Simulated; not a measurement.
# Atoms in NaCl

NaCl in the cubic space group Fm3̄m; a = 5.464 Å. The picture shows the structure after relaxing cell and atoms with LDA.

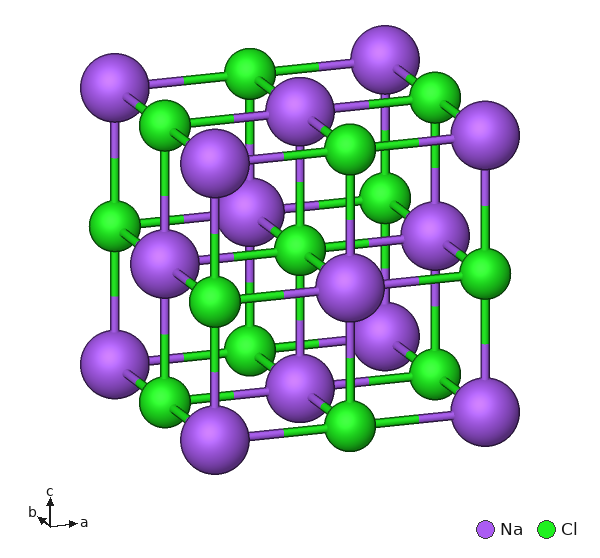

An atom on a face belongs half to this cell, one on an edge a quarter and one at a corner an eighth, since the neighbouring cells share it. That gives:

| element | place | drawn | share of each | atoms |
| --- | --- | --- | --- | --- |
| Na | at a corner | 8 | 1/8 | 1 |
| Na | on a face | 6 | 1/2 | 3 |
| Cl | on an edge | 12 | 1/4 | 3 |
| Cl | inside | 1 | 1 | 1 |

So the cell holds 4 Na and 4 Cl, which is four formula units of NaCl.

Its volume is 163.16 Å³ and the atoms in it weigh 233.76 u, so the density is 233.76 × 1.6605 / 163.16 = 2.38 g/cm³.

Measured cost: 2.3 s on 4 threads of Arm Neoverse V1, shared host (cell relaxation, LDA, NaCl, 2 atoms, k-mesh 9×9×9, cutoff 420 eV).
